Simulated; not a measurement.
# FGaH2S2: a spread of methods and bases

Aim: run FGaH2S2 under a spread of inputs, and see what each costs and gives.

Method: the settings change from run to run; program: unnamed code, Gaussian basis.

### 1 The relaxed structure

The structure was relaxed beforehand with PBE0-D4 in a triple-zeta def2 set.

SMILES `[F][Ga]([SH])[SH]`, 6 atoms, charge 0, spin multiplicity 1.

Atoms are counted from 1 here; the program's logs count them from 0.

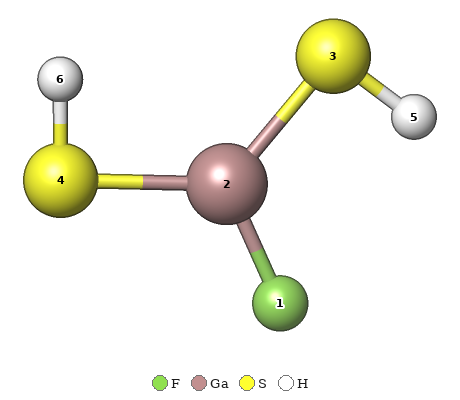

The geometry (fluorine green, gallium pink, sulfur yellow, hydrogen white); atoms are numbered from 1 in the order of the file.

### 2 SPW92/def2-TZVPD

Options: high accuracy.

Contents of in.yaml:

```yaml
crystal:
  periodic: [false, false, false]
  atoms:
    - {symbol: F, position_ang: [-0.626029, -1.922445, 0.638851]}
    - {symbol: Ga, position_ang: [-0.261857, -0.306596, 0.073455]}
    - {symbol: S, position_ang: [1.824088, 0.322710, 0.197267]}
    - {symbol: S, position_ang: [-1.949505, 0.850235, -0.676120]}
    - {symbol: H, position_ang: [2.192452, -0.860328, 0.720543]}
    - {symbol: H, position_ang: [-1.179148, 1.916424, -0.953997]}
basis:
  gaussian: {orbitals: def2-TZVPD}
hamiltonian: {xc: {name: SPW92}}
accuracy: high
output: {forces: true}
```

The run is started by

```bash
> dft run in.yaml --threads 4 --pin off --events-out ev --progress --plain --max-ram 10444MiB
```

Log:

```text
Functional definition: SPW92
  name "SPW92"
  cite "Dirac, Proc. Camb. Phil. Soc. 26, 376 (1930) doi:10.1017/S0305004100016108"
  cite "Slater, Phys. Rev. 81, 385 (1951) doi:10.1103/PhysRev.81.385"
  cite "Perdew & Wang, Phys. Rev. B 45, 13244 (1992) doi:10.1103/PhysRevB.45.13244"
  exchange = slater_x
  correlation = pw_c
3197 factors; integrals over basis functions are off by at most 4.4e-9 eV
mean field evaluation 1: about -76624.2699 eV, gradient 6.0e1 eV
mean field evaluation 2: about -76597.3963 eV, gradient 1.5e2 eV
mean field evaluation 4: about -76629.1795 eV, gradient 7.6e0 eV
mean field evaluation 8: about -76629.2651 eV, gradient 2.8e-1 eV
mean field evaluation 16: about -76629.2653 eV, gradient 3.6e-5 eV
mean field -76629.26526710 eV, -2816.0735573842 hartree, gradient 3.2e-8 eV, S^2 0.000000; 0 other end points of the search recorded, 0 dependent functions left out
the calculation of the forces begins
reference -76629.26527337 eV, -2816.0735576149 hartree; 37, 37 occupied and 167, 167 virtual orbitals, 3197 factors
Total energy: -76629.26527337 eV, -2816.0735576149 hartree
Atom 0 at    -0.626029    -1.922445     0.638851 Å, force     0.036494     0.185195    -0.066326 eV/Å
Atom 1 at    -0.261857    -0.306596     0.073455 Å, force     0.045620     0.073795    -0.020450 eV/Å
Atom 2 at     1.824088     0.322710     0.197267 Å, force    -0.320801     0.246022    -0.152413 eV/Å
Atom 3 at    -1.949505     0.850235    -0.676120 Å, force    -0.041946    -0.431314     0.160960 eV/Å
Atom 4 at     2.192452    -0.860328     0.720543 Å, force     0.050148    -0.316178     0.132035 eV/Å
Atom 5 at    -1.179148     1.916424    -0.953997 Å, force     0.230485     0.242480    -0.053806 eV/Å
Dipole moment:     0.194232     0.316768    -0.089320 e Å
```

Run time: 6.5 s. Hardware: 4 threads of Arm Neoverse V2, shared host; peak memory 0.9 GiB.

Largest force 0.462 eV/Å, dipole 1.84 D.

### 3 CCSD/pcseg-2

This run has atoms shaken by 0.15 Å, high accuracy.

Contents of in.yaml:

```yaml
crystal:
  periodic: [false, false, false]
  atoms:
    - {symbol: F, position_ang: [-0.700634, -1.494666, 0.804114]}
    - {symbol: Ga, position_ang: [0.057862, -0.547709, 0.106889]}
    - {symbol: S, position_ang: [1.949585, 0.433442, 0.248847]}
    - {symbol: S, position_ang: [-1.720402, 0.774907, -0.399656]}
    - {symbol: H, position_ang: [1.894234, -0.571058, 0.857865]}
    - {symbol: H, position_ang: [-1.071304, 1.960459, -1.012049]}
basis:
  gaussian: {orbitals: pcseg-2}
hamiltonian: {xc: {name: HF}}
correlation: {method: ccsd}
accuracy: high
```

The command is unchanged.

Log (excerpt; [...] marks lines left out):

```text
Functional definition: HF
  name "HF"
  cite "Fock, Z. Phys. 61, 126 (1930) doi:10.1007/BF01340294"
  parent pbe
[...]
2866 factors; integrals over basis functions are off by at most 1.3e-8 eV
[...]
mean field -76706.88806846 eV, -2818.9261427199 hartree, gradient 1.9e-8 eV, S^2 0.000000; 0 other end points of the search recorded, 0 dependent functions left out
20 core orbitals not correlated: weight in the atoms' cores, before any rotation towards them, 1.000 or more for the frozen orbitals, at most 0.000 for the correlated occupied ones
reference -76706.88806846 eV, -2818.9261427199 hartree; 17, 17 occupied and 132, 132 virtual orbitals, 2866 factors
second order -19.94702780 eV of doubles, -0.00000000 eV of singles
cycle   1  -20.27888639 eV  change   -3.3e-1 eV  update   1.1e-1
[...]
cycle  22  -20.92106918 eV  change   7.9e-10 eV  update   3.9e-9
Total energy: -76727.80913765 eV, -2819.6949778315 hartree
```

It took 35 s on 4 threads of Arm Neoverse V2, shared host; peak memory 2.9 GiB.

T1 0.013.

### 4 PBE0/aug-pcseg-2

Contents of in.yaml:

```yaml
crystal:
  periodic: [false, false, false]
  atoms:
    - {symbol: F, position_ang: [-0.626029, -1.922445, 0.638851]}
    - {symbol: Ga, position_ang: [-0.261857, -0.306596, 0.073455]}
    - {symbol: S, position_ang: [1.824088, 0.322710, 0.197267]}
    - {symbol: S, position_ang: [-1.949505, 0.850235, -0.676120]}
    - {symbol: H, position_ang: [2.192452, -0.860328, 0.720543]}
    - {symbol: H, position_ang: [-1.179148, 1.916424, -0.953997]}
basis:
  gaussian: {orbitals: aug-pcseg-2}
hamiltonian: {xc: {name: PBE0}}
output: {forces: true}
```

Launched as before.

Log (excerpt; [...] marks lines left out):

```text
Functional definition: PBE0
  name "PBE0"
  cite "Adamo & Barone, J. Chem. Phys. 110, 6158 (1999) doi:10.1063/1.478522"
  cite "Perdew, Burke & Ernzerhof, Phys. Rev. Lett. 77, 3865 (1996) doi:10.1103/PhysRevLett.77.3865"
  parent pbe
[...]
1455 factors; their error is unknown
[...]
mean field -76787.94987827 eV, -2821.9051092846 hartree, gradient 4.2e-5 eV, S^2 0.000000; 0 other end points of the search recorded, 0 dependent functions left out
[...]
reference -76787.94993576 eV, -2821.9051113972 hartree; 37, 37 occupied and 214, 214 virtual orbitals, 1455 factors
Total energy: -76787.94993576 eV, -2821.9051113972 hartree
Atom 0 at    -0.626029    -1.922445     0.638851 Å, force    -0.001138     0.016431    -0.007183 eV/Å
Atom 1 at    -0.261857    -0.306596     0.073455 Å, force     0.003747    -0.017274     0.007656 eV/Å
Atom 2 at     1.824088     0.322710     0.197267 Å, force     0.006354    -0.000364     0.000690 eV/Å
Atom 3 at    -1.949505     0.850235    -0.676120 Å, force    -0.014678    -0.002620    -0.000950 eV/Å
Atom 4 at     2.192452    -0.860328     0.720543 Å, force     0.008601    -0.004890     0.004100 eV/Å
Atom 5 at    -1.179148     1.916424    -0.953997 Å, force    -0.002885     0.008717    -0.004311 eV/Å
Dipole moment:     0.193657     0.307462    -0.085792 e Å
```

Run time: 4.6 s. Hardware: 4 threads of Arm Neoverse V2, shared host; peak memory 0.84 GiB.

Largest force 0.019 eV/Å, dipole 1.79 D.

### 5 B3LYP/aug-cc-pVTZ

This run has D3(BJ) with three-body dispersion, the search for lower states set to full.

Edit in.yaml of step 4 so:

```diff
@@ -10,4 +10,5 @@
 basis:
-  gaussian: {orbitals: aug-pcseg-2}
-hamiltonian: {xc: {name: PBE0}}
+  gaussian: {orbitals: aug-cc-pVTZ}
+hamiltonian: {xc: {name: B3LYP}, dispersion: d3bjatm}
+scf: {lower_state_search: full}
 output: {forces: true}
```

Launched as before.

Log (excerpt; [...] marks lines left out):

```text
Functional definition: B3LYP
  name "B3LYP"
  cite "Stephens, Devlin, Chabalowski & Frisch, J. Phys. Chem. 98, 11623 (1994) doi:10.1021/j100096a001"
  cite "Becke, Phys. Rev. A 38, 3098 (1988) doi:10.1103/PhysRevA.38.3098"
  cite "Lee, Yang & Parr, Phys. Rev. B 37, 785 (1988) doi:10.1103/PhysRevB.37.785"
  cite "Vosko, Wilk & Nusair, Can. J. Phys. 58, 1200 (1980) doi:10.1139/p80-159"
[...]
1505 factors; their error is unknown
[...]
mean field -76807.07341054 eV, -2822.6078861333 hartree, gradient 2.5e-5 eV, S^2 0.000000; 0 other end points of the search recorded, 0 dependent functions left out
[...]
reference -76807.07370697 eV, -2822.6078970268 hartree; 37, 37 occupied and 214, 214 virtual orbitals, 1505 factors
Total energy: -76807.33790407 eV, -2822.6176060910 hartree
Atom 0 at    -0.626029    -1.922445     0.638851 Å, force    -0.070278    -0.280426     0.096275 eV/Å
Atom 1 at    -0.261857    -0.306596     0.073455 Å, force     0.006866     0.064758    -0.023704 eV/Å
Atom 2 at     1.824088     0.322710     0.197267 Å, force     0.217015     0.102103    -0.001896 eV/Å
Atom 3 at    -1.949505     0.850235    -0.676120 Å, force    -0.222830     0.092013    -0.074707 eV/Å
Atom 4 at     2.192452    -0.860328     0.720543 Å, force     0.055179    -0.043606     0.027307 eV/Å
Atom 5 at    -1.179148     1.916424    -0.953997 Å, force     0.014048     0.065159    -0.023275 eV/Å
Dipole moment:     0.190735     0.313630    -0.088709 e Å
```

It took 5.5 s on 4 threads of Arm Neoverse V2, shared host; peak memory 0.88 GiB.

Largest force 0.305 eV/Å, dipole 1.81 D.

### 6 SVWN5/def2-TZVPD

Set apart from the defaults: charge +1, multiplicity 2, restricted open-shell orbitals, atoms shaken by 0.08 Å.

Contents of in.yaml:

```yaml
crystal:
  periodic: [false, false, false]
  atoms:
    - {symbol: F, position_ang: [-0.676772, -1.922546, 0.617633]}
    - {symbol: Ga, position_ang: [-0.278853, -0.263871, 0.152611]}
    - {symbol: S, position_ang: [1.857452, 0.322055, -0.044458]}
    - {symbol: S, position_ang: [-1.958341, 0.881683, -0.699343]}
    - {symbol: H, position_ang: [2.447397, -0.889872, 0.772497]}
    - {symbol: H, position_ang: [-1.251057, 1.884686, -0.870273]}
basis:
  gaussian: {orbitals: def2-TZVPD}
total_charge: 1
magnetization: {spin_polarized: false, initial_magnetization: 1}
hamiltonian: {xc: {name: SVWN5}}
```

The command is unchanged.

Log:

```text
Functional definition: SVWN5
  name "SVWN5"
  cite "Dirac, Proc. Camb. Phil. Soc. 26, 376 (1930) doi:10.1017/S0305004100016108"
  cite "Slater, Phys. Rev. 81, 385 (1951) doi:10.1103/PhysRev.81.385"
  cite "Vosko, Wilk & Nusair, Can. J. Phys. 58, 1200 (1980) doi:10.1139/p80-159"
  exchange = slater_x
  correlation = vwn5_c
1261 factors; their error is unknown
mean field evaluation 1: about -76607.0771 eV, gradient 8.9e1 eV
mean field evaluation 2: about -76316.1734 eV, gradient 2.5e2 eV
mean field evaluation 4: about -76614.9309 eV, gradient 3.6e1 eV
mean field evaluation 8: about -76618.3753 eV, gradient 1.4e1 eV
mean field evaluation 16: about -76607.0771 eV, gradient 8.9e1 eV
mean field evaluation 32: about -76617.6758 eV, gradient 5.7e0 eV
mean field evaluation 64: about -76574.8470 eV, gradient 6.8e1 eV
mean field -76619.51434057 eV, -2815.7152174439 hartree, gradient 3.2e-5 eV, S^2 0.750000; 4 other end points of the search recorded, 0 dependent functions left out
reference -76619.51439513 eV, -2815.7152194489 hartree; 37, 36 occupied and 167, 168 virtual orbitals, 1261 factors
Total energy: -76619.51439513 eV, -2815.7152194489 hartree
```

It took 4.3 s on 4 threads of Arm Neoverse V2, shared host; peak memory 0.43 GiB.

### 7 PBEsol/STO-3G

Options: multiplicity 3, atoms shaken by 0.15 Å, a point charge of 2.00 e beside it, D3(BJ) with three-body dispersion.

Contents of in.yaml:

```yaml
crystal:
  periodic: [false, false, false]
  atoms:
    - {symbol: F, position_ang: [-0.675147, -1.823978, 0.781945]}
    - {symbol: Ga, position_ang: [-0.099671, -0.342567, 0.242081]}
    - {symbol: S, position_ang: [1.787049, 0.387905, 0.178807]}
    - {symbol: S, position_ang: [-2.211531, 0.898776, -0.552815]}
    - {symbol: H, position_ang: [2.121999, -0.758709, 0.954662]}
    - {symbol: H, position_ang: [-1.250674, 1.675076, -1.391934]}
basis:
  gaussian: {orbitals: STO-3G, point_charges: [{charge: 2.00, position_ang: [5.420, 0.158, 0.589]}]}
magnetization: {spin_polarized: true, initial_magnetization: 2}
hamiltonian: {xc: {name: PBEsol}, dispersion: d3bjatm}
```

Launched as before.

Log (excerpt; [...] marks lines left out):

```text
Functional definition: PBEsol
  name "PBEsol"
  cite "Perdew et al., Phys. Rev. Lett. 100, 136406 (2008) doi:10.1103/PhysRevLett.100.136406"
  cite "Perdew, Burke & Ernzerhof, Phys. Rev. Lett. 77, 3865 (1996) doi:10.1103/PhysRevLett.77.3865"
  parent pbesol
[...]
473 factors; integrals over basis functions are off by at most 3.5e-5 eV
[...]
mean field -75797.99818124 eV, -2785.5250554320 hartree, gradient 7.7e-7 eV, S^2 2.001897; 10 other end points of the search recorded, 0 dependent functions left out
reference -75797.99820075 eV, -2785.5250561490 hartree; 38, 36 occupied and 5, 7 virtual orbitals, 473 factors
Total energy: -75798.06216382 eV, -2785.5274067484 hartree
```

Wall time 5 s (4 threads of Arm Neoverse V2, shared host).

⟨S²⟩ 2.002.

### 8 B2GP-PLYP/def2-TZVPD

Set apart from the defaults: charge -1, multiplicity 2, a grid of angular degree 23, high accuracy.

Contents of in.yaml:

```yaml
crystal:
  periodic: [false, false, false]
  atoms:
    - {symbol: F, position_ang: [-0.626029, -1.922445, 0.638851]}
    - {symbol: Ga, position_ang: [-0.261857, -0.306596, 0.073455]}
    - {symbol: S, position_ang: [1.824088, 0.322710, 0.197267]}
    - {symbol: S, position_ang: [-1.949505, 0.850235, -0.676120]}
    - {symbol: H, position_ang: [2.192452, -0.860328, 0.720543]}
    - {symbol: H, position_ang: [-1.179148, 1.916424, -0.953997]}
basis:
  gaussian: {orbitals: def2-TZVPD, final_grid: {core_spheres: 8, valence_spheres: 7, degree: 23}}
total_charge: -1
magnetization: {spin_polarized: true, initial_magnetization: 1}
hamiltonian: {xc: {name: B2GP-PLYP}}
accuracy: high
output: {forces: true}
```

Launched as before.

Log (excerpt; [...] marks lines left out):

```text
Functional definition: B2GP-PLYP
  name "B2GP-PLYP"
  cite "Karton, Tarnopolsky, Lamère, Schatz & Martin, J. Phys. Chem. A 112, 12868 (2008) doi:10.1021/jp801805p"
  cite "Becke, Phys. Rev. A 38, 3098 (1988) doi:10.1103/PhysRevA.38.3098"
  cite "Lee, Yang & Parr, Phys. Rev. B 37, 785 (1988) doi:10.1103/PhysRevB.37.785"
[...]
3197 factors; integrals over basis functions are off by at most 4.4e-9 eV
[...]
mean field -76769.23960250 eV, -2821.2175193323 hartree, gradient 9.4e-8 eV, S^2 0.751965; 6 other end points of the search recorded, 0 dependent functions left out
20 core orbitals not correlated: weight in the atoms' cores, before any rotation towards them, 1.000 or more for the frozen orbitals, at most 0.000 for the correlated occupied ones
reference -76769.23961416 eV, -2821.2175197607 hartree; 18, 17 occupied and 166, 167 virtual orbitals, 3197 factors
second order -26.67562070 eV of doubles, -0.00000000 eV of singles
[...]
Total energy: -76778.84283761 eV, -2821.5704317133 hartree
Atom 0 at    -0.626029    -1.922445     0.638851 Å, force    -0.266954    -1.085630     0.375410 eV/Å
Atom 1 at    -0.261857    -0.306596     0.073455 Å, force     0.050114    -0.011969     0.013995 eV/Å
Atom 2 at     1.824088     0.322710     0.197267 Å, force     1.289701     0.329554     0.099180 eV/Å
Atom 3 at    -1.949505     0.850235    -0.676120 Å, force    -1.066697     0.761839    -0.485222 eV/Å
Atom 4 at     2.192452    -0.860328     0.720543 Å, force     0.045120     0.023317    -0.000574 eV/Å
Atom 5 at    -1.179148     1.916424    -0.953997 Å, force    -0.051284    -0.017111    -0.002789 eV/Å
Dipole moment:    -0.013288    -0.160069     0.060023 e Å
```

Wall time 42 s (4 threads of Arm Neoverse V2, shared host); peak memory 1.5 GiB.

Largest force 1.398 eV/Å, ⟨S²⟩ 0.752.

### 9 HSE06/aug-pcseg-2

This run has D4 dispersion.

Edit in.yaml of step 8 so:

```diff
@@ -10,7 +10,4 @@
 basis:
-  gaussian: {orbitals: def2-TZVPD, final_grid: {core_spheres: 8, valence_spheres: 7, degree: 23}}
-total_charge: -1
-magnetization: {spin_polarized: true, initial_magnetization: 1}
-hamiltonian: {xc: {name: B2GP-PLYP}}
-accuracy: high
+  gaussian: {orbitals: aug-pcseg-2}
+hamiltonian: {xc: {name: HSE06}, dispersion: d4}
 output: {forces: true}
```

The command is unchanged.

Log (excerpt; [...] marks lines left out):

```text
Functional definition: HSE06
  name "HSE06"
  cite "Heyd, Scuseria & Ernzerhof, J. Chem. Phys. 118, 8207 (2003) doi:10.1063/1.1564060"
  cite "Krukau, Vydrov, Izmaylov & Scuseria, J. Chem. Phys. 125, 224106 (2006) doi:10.1063/1.2404663"
  cite "Heyd & Scuseria, J. Chem. Phys. 120, 7274 (2004) doi:10.1063/1.1668634"
  cite "Ernzerhof & Perdew, J. Chem. Phys. 109, 3313 (1998) doi:10.1063/1.476928"
  cite "Perdew, Burke & Ernzerhof, Phys. Rev. Lett. 77, 3865 (1996) doi:10.1103/PhysRevLett.77.3865"
  parent pbe
[...]
  # The whole range is PBE's own exchange, as in plane waves. The composition of these papers is wPBEh.
[...]
1455 factors; their error is unknown
131 factors; integrals over basis functions are off by at most 3.0e-6 eV
[...]
mean field -76787.43932249 eV, -2821.8863467059 hartree, gradient 1.4e-5 eV, S^2 0.000000; 0 other end points of the search recorded, 0 dependent functions left out
[...]
reference -76787.43939857 eV, -2821.8863495017 hartree; 37, 37 occupied and 214, 214 virtual orbitals, 1455 factors
Total energy: -76787.57050948 eV, -2821.8911677386 hartree
Atom 0 at    -0.626029    -1.922445     0.638851 Å, force    -0.000536     0.019501    -0.008274 eV/Å
Atom 1 at    -0.261857    -0.306596     0.073455 Å, force     0.001339    -0.029297     0.011915 eV/Å
Atom 2 at     1.824088     0.322710     0.197267 Å, force     0.005488     0.011793    -0.004185 eV/Å
Atom 3 at    -1.949505     0.850235    -0.676120 Å, force    -0.017674    -0.003533    -0.001132 eV/Å
Atom 4 at     2.192452    -0.860328     0.720543 Å, force     0.008366    -0.010708     0.006312 eV/Å
Atom 5 at    -1.179148     1.916424    -0.953997 Å, force     0.003018     0.012244    -0.004636 eV/Å
Dipole moment:     0.193128     0.306858    -0.085650 e Å
```

It took 5.5 s on 4 threads of Arm Neoverse V2, shared host; peak memory 0.91 GiB.

Largest force 0.032 eV/Å, dipole 1.79 D.

### 10 LC-wPBE/6-31G

This run has unrestricted orbitals, high accuracy.

Edit in.yaml of step 9 so:

```diff
@@ -10,4 +10,6 @@
 basis:
-  gaussian: {orbitals: aug-pcseg-2}
-hamiltonian: {xc: {name: HSE06}, dispersion: d4}
+  gaussian: {orbitals: 6-31G}
+magnetization: {spin_polarized: true, initial_magnetization: 0}
+hamiltonian: {xc: {name: LC-wPBE}}
+accuracy: high
 output: {forces: true}
```

Same command.

Log (excerpt; [...] marks lines left out):

```text
Functional definition: LC-wPBE
  name "LC-wPBE"
  cite "Vydrov & Scuseria, J. Chem. Phys. 125, 234109 (2006) doi:10.1063/1.2409292"
  cite "Heyd & Scuseria, J. Chem. Phys. 120, 7274 (2004) doi:10.1063/1.1668634"
  cite "Ernzerhof & Perdew, J. Chem. Phys. 109, 3313 (1998) doi:10.1063/1.476928"
  cite "Perdew, Burke & Ernzerhof, Phys. Rev. Lett. 77, 3865 (1996) doi:10.1103/PhysRevLett.77.3865"
  parent pbe
[...]
1369 factors; integrals over basis functions are off by at most 4.1e-9 eV
452 factors; integrals over basis functions are off by at most 2.3e-9 eV
[...]
mean field -76773.92521586 eV, -2821.3897124471 hartree, gradient 4.5e-8 eV, S^2 0.000000; 0 other end points of the search recorded, 0 dependent functions left out
[...]
reference -76773.92521586 eV, -2821.3897124471 hartree; 37, 37 occupied and 31, 31 virtual orbitals, 1369 factors
Total energy: -76773.92521586 eV, -2821.3897124471 hartree
Atom 0 at    -0.626029    -1.922445     0.638851 Å, force     0.119078     0.101288    -0.018975 eV/Å
Atom 1 at    -0.261857    -0.306596     0.073455 Å, force    -0.416428    -0.490921     0.118153 eV/Å
Atom 2 at     1.824088     0.322710     0.197267 Å, force     0.026230     0.372251    -0.140158 eV/Å
Atom 3 at    -1.949505     0.850235    -0.676120 Å, force    -0.252557    -0.192131     0.030403 eV/Å
Atom 4 at     2.192452    -0.860328     0.720543 Å, force     0.429825    -0.406072     0.233732 eV/Å
Atom 5 at    -1.179148     1.916424    -0.953997 Å, force     0.093854     0.615585    -0.223155 eV/Å
Dipole moment:     0.292906     0.210261    -0.030512 e Å
```

It took 3.7 s on 4 threads of Arm Neoverse V2, shared host; peak memory 0.3 GiB.

Largest force 0.661 eV/Å, dipole 1.74 D, ⟨S²⟩ 0.000.

### 11 The runs in one table

```csv
level,charge,multiplicity,geometry,functions,energy (eV),time
SPW92/def2-TZVPD,0,1,relaxed,204,-76629.265,6.5 s
CCSD/pcseg-2,0,1,shaken,169,-76727.809,35 s
PBE0/aug-pcseg-2,0,1,relaxed,251,-76787.950,4.6 s
B3LYP/aug-cc-pVTZ,0,1,relaxed,251,-76807.338,5.5 s
SVWN5/def2-TZVPD,1,2,shaken,204,-76619.514,4.3 s
PBEsol/STO-3G,0,3,"shaken, point charge",43,-75798.062,5 s
B2GP-PLYP/def2-TZVPD,-1,2,relaxed,204,-76778.843,42 s
HSE06/aug-pcseg-2,0,1,relaxed,251,-76787.571,5.5 s
LC-wPBE/6-31G,0,1,relaxed,68,-76773.925,3.7 s
```

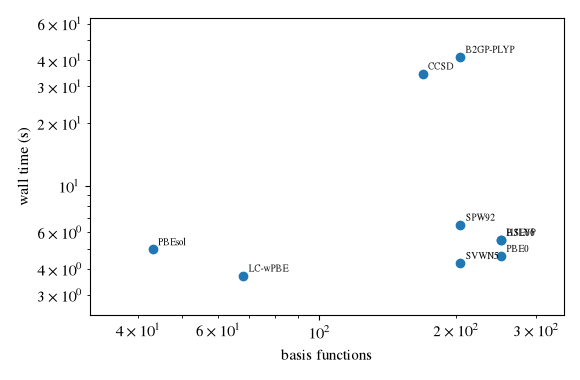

Wall time against the number of basis functions (shared host).

### 12 Outcome

```
                                         quantity                       value
                                             runs                           9
                                         quickest        LC-wPBE/6-31G, 3.7 s
                                          slowest  B2GP-PLYP/def2-TZVPD, 42 s
spread of total energies, same state and geometry                    178.1 eV
                  dipole, same state and geometry              1.74 to 1.84 D
```

**Reading.** Run time spans a factor of 11, from LC-wPBE/6-31G to B2GP-PLYP/def2-TZVPD. The jobs differ in tasks and options as well as level. Total energies at one charge and spin differ by 178 eV between levels, so only differences within one level mean anything. At the PBE0-D4/def2-TZVP geometry and in the same state, runs without warnings or point charges leave forces up to 0.66 eV/Å (LC-wPBE/6-31G). At that geometry and state the dipole changes by 6 % between the lowest and highest value.
